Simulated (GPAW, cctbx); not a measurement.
# TiAl: deformation density and structure factors from DFT

Question: by how much does bonding change the X-ray structure factors of TiAl, how firmly does DFT give the change, and what does a routine refinement make of it?

**The experiment.** Quantitative convergent-beam electron diffraction near zone axes, 10 to 20 patterns a value, Debye–Waller factors refined with them and taken out (X. Sang, A. Kulovits, G. Wang and J. Wiezorek, arXiv:1210.6381 (2012)). Static X-ray structure factors in e per cell (indices of the two-atom cell; the paper's 001, 110, 111, 002 and 200 of the four-atom cell): 001 8.017 ± 0.007, 100 7.16 ± 0.04, 101 24.3 ± 0.01, 002 22.99 ± 0.04, 110 22.67 ± 0.01.

The cell is fixed at the measured lattice constants. All numbers below are calculated, apart from the measured values cited.

Structure: P4/mmm (no. 123), a = 2.8320 Å, b = 2.8320 Å, c = 4.0700 Å, α = 90.00°, β = 90.00°, γ = 90.00°.

```csv
atom,mult.,x,y,z
Ti1,1,0,0,0
Al1,1,1/2,1/2,1/2
```

## 1. The all-electron density

X-rays see the whole electron density, so the PAW density is rebuilt with its core regions. Subtracting spherical free atoms from the same code cancels the cores and leaves the deformation density Δρ, the part due to bonding.

Settings: PBE, 700 eV, 14×14×10 k-points (along the axes of the calculation cell), Fermi–Dirac width 0.05 eV; primitive cell of 2 atoms.

```console
$ OMP_NUM_THREADS=1 mpirun -n 4 gpaw python run.py > gpaw.log
```

```text
|iter:   1|       0s |  -11.416722 | +0.10 |       |
|iter:   2|       1s |  -11.372746 | -2.22 | -1.17 |
|iter:   3|       2s |  -11.229324 | -1.29 | -1.21 |
...
|iter:   7|       7s |  -11.236988c| -5.63 | -3.41 |
|iter:   8|       8s |  -11.236990c| -6.62 | -3.83 |
|iter:   9|      10s |  -11.236990c| -7.88c| -4.72c|
```

```text
grid (36, 36, 50)  electrons 35.000  moved by bonding 0.393 e
deformation density beyond 0.5 A of the nuclei: max 0.230, min -0.274 e/A^3
atom        x       y       z   Voronoi charge  moment
Ti1    0.0000  0.0000  0.0000      0.002       0.00
Al2    0.5000  0.5000  0.5000     -0.002       0.00
mean inner potential of superposed free atoms 20.810 V
total magnetic moment 0.000 muB
```

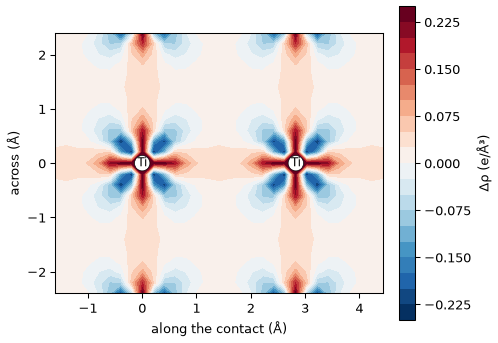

Deformation density in a plane through the shortest contact of the Ti atom at the origin; red gains electrons, blue loses them.

Hardly any net charge crosses the Voronoi midplanes, which need not mean no transfer: free-atom tails already reach into the neighbours' cells. Along the shortest contact from the Ti atom at the map's origin, Ti–Ti at 2.83 Å, Δρ is +0.04 e/Å³ at the midpoint; the highest value on the line, +0.26, lies at the edge of the range, 0.5 Å from Ti, and is an atomic rather than a bond feature: little piles up between the atoms, as is usual in a metallic crystal, which this run finds. At the midpoints of other shortest contacts it is +0.02 (Al–Al, 2.83 Å) and +0.01 (Ti–Al, 2.85 Å) e/Å³. Point values carry grid noise of about 0.01 e/Å³. The run needed 9 iterations, 15 s on 4 cores of Arm Neoverse V2 (shared host), peak memory 0.76 GiB.

## 2. From the density to structure factors

The Fourier components of Δρ, added to those of the free atoms, give the static X-ray structure factors; the Mott–Bethe relation turns them into the Fourier components V of the potential that fast electrons feel.

```text
static structure factors of the conventional cell: F in electrons, V (Mott-Bethe) in volts
   h  k  l      d  |F| table  |F| free   |F| DFT   change   |V| free  |V| DFT  change %
   0  0  1  4.0700     7.910     7.895     8.008    0.112     2.569    2.308    -10.2
   1  0  0  2.8320     7.224     7.163     7.086   -0.077     2.069    2.155      4.2
   1  0  1  2.3246    24.523    24.471    24.322   -0.150     7.989    8.103      1.4
   0  0  2  2.0350    23.211    23.161    23.040   -0.121     6.884    6.954      1.0
   1  1  0  2.0025    23.046    22.998    22.772   -0.226     6.758    6.886      1.9
   1  1  1  1.7968     5.658     5.646     5.621   -0.026     1.520    1.532      0.8
   1  0  2  1.6526     5.288     5.291     5.348    0.057     1.422    1.400     -1.5
   1  1  2  1.4273    19.257    19.237    19.248    0.011     4.509    4.506     -0.1
   2  0  0  1.4160    19.161    19.141    19.241    0.100     4.465    4.437     -0.6
   0  0  3  1.3567     4.415     4.446     4.441   -0.005     1.177    1.178      0.1
   2  0  1  1.3374     4.355     4.388     4.401    0.013     1.158    1.155     -0.3
   2  1  0  1.2665     4.137     4.176     4.106   -0.070     1.087    1.102      1.4
```

The largest X-ray change is -0.23 e on 110, 1.0 % of |F|. For electrons V goes as (Z − F)/g², so a change of F counts against Z − F, which is small at low angle and wherever the atoms' terms cancel: |V| of 001 moves by -10.2 % (2.57 to 2.31 V) against +1.4 % in |F|. The last three rows still change by up to 0.07 e; the table stops while the angles are still low. The tabulated Hartree–Fock atoms differ from the free DFT atoms by up to 0.06 e, so the choice of reference atom matters too.

Against the measurement (e per cell):

| hkl | measured | s.u. | free atoms | PBE | error |
| --- | --- | --- | --- | --- | --- |
| 001 | 8.017 | 0.007 | 7.895 | 8.008 | -0.009 |
| 100 | 7.16 | 0.04 | 7.163 | 7.086 | -0.074 |
| 101 | 24.3 | 0.01 | 24.471 | 24.322 | +0.022 |
| 002 | 22.99 | 0.04 | 23.161 | 23.040 | +0.050 |
| 110 | 22.67 | 0.01 | 22.998 | 22.772 | +0.102 |

R = Σ|ΔF|/ΣF goes from 0.93 % for free atoms to 0.30 % with bonding; the worst miss is 110, +0.102 e, 10.2 s.u.

## 3. Which functional?

The same geometry is run with other functionals, to see whether the bonding signal is larger than the spread between approximations. Free atoms are LDA for LDA and PBE otherwise; meta-GGAs and hybrids keep PBE cores. Any other changed setting is in the row's label.

```
   run  ΔF 110 (e)  ΔF 101 (e)  ΔF 002 (e)  q(Al) (e)  moved (e)  R vs measured (%)  time
   PBE      -0.226      -0.150      -0.121     -0.002      0.393               0.30  15 s
   LDA      -0.218      -0.139      -0.120     +0.003      0.374               0.29  14 s
  RPBE      -0.228      -0.156      -0.120     -0.005      0.409               0.29  16 s
revPBE      -0.228      -0.155      -0.120     -0.004      0.405               0.29  15 s
  SCAN      -0.270      -0.174      -0.117     -0.011      0.448               0.26  50 s
r2SCAN      -0.259      -0.184      -0.128     -0.015      0.449               0.27  43 s
```

At the base's settings ΔF(110) spans -0.270 to -0.218 e, a spread of 23 % of the PBE value; over the three listed reflections the spread is at most 30 %, so the sign holds and the size hangs on the functional. Against experiment the order is SCAN (0.26 %), r2SCAN (0.27 %), LDA (0.29 %) and RPBE (0.29 %), last PBE (0.30 %). The mean s.u. is 0.13 % on the same scale. Times are from shared hosts.

## 4. Refining ordinary atoms against data with bonding

Routine crystallography fits spherical atoms. To see the bias, intensities are simulated from tabulated atoms plus the DFT change ΔF, so that bonding alone can misfit (2140 reflections of the full sphere, merged to the counts below, to 0.4 Å, 1 % proportional noise plus counting noise, assumed isotropic U as listed, Δρ smeared by the mean U) and refined with cctbx over different ranges.

```
                    range  data      R1  GooF  U Ti1 (true 0.0051)  U Al1 (true 0.006)  largest shift (Å)  Δρ max, min (e/Å³)
                 all data   199  0.0044  1.33               0.0051              0.0060             0.0000         0.24, -0.21
 low resolution, d > 0.84    30  0.0044  1.94               0.0050              0.0056             0.0000         0.07, -0.07
     high order, d < 0.75   159  0.0042  1.11               0.0051              0.0060             0.0000         0.21, -0.19
occupancies free, d > 0.7    45  0.0044  1.82               0.0050              0.0058             0.0000         0.08, -0.10
```

With all data GooF is 1.33, so the misfit of spherical atoms stands above the noise; the top residual peak lies 0.50 Å from Ti and 2.34 Å from Ti. No U is off by more than 3 s.u. at low resolution. Symmetry fixes every coordinate, so the shifts are zero by construction. With Ti1 held at 1 and the scale free, the other occupancies refine to Al1 1.000(0.002), within three s.u. of full.

## 5. Answer

Bonding moves 0.39 e in the primitive cell of TiAl and changes the structure factors of the conventional cell in the table above by at most 0.23 e (110, 1.0 %), and among reflections above 2 % of the strongest by up to 1.7 % (210). That takes R against the measured values from 0.93 to 0.30 %, though 100 gets worse. The shortest bond, Ti–Ti, has Δρ = +0.04 e/Å³ at its midpoint, with no localised bond charge. At the base's settings ΔF(110) spans -0.270 to -0.218 e, a spread of 23 % of the PBE value; over the three listed reflections the spread is at most 30 %, so the sign holds and the size hangs on the functional. With all data GooF is 1.33, so the misfit of spherical atoms stands above the noise. Limits: static density, frozen cores, no spin–orbit coupling.

[Outputs are excerpts: Python notices, other lines and further rows are left out; steps that failed or that the build refused (PBEsol, TPSS) are not shown.]

[Logs are printed without paths, hosts, clocks, repeated set-up lines and the standing remarks that a program may print on its own settings, such as how far it seeks lower states.]
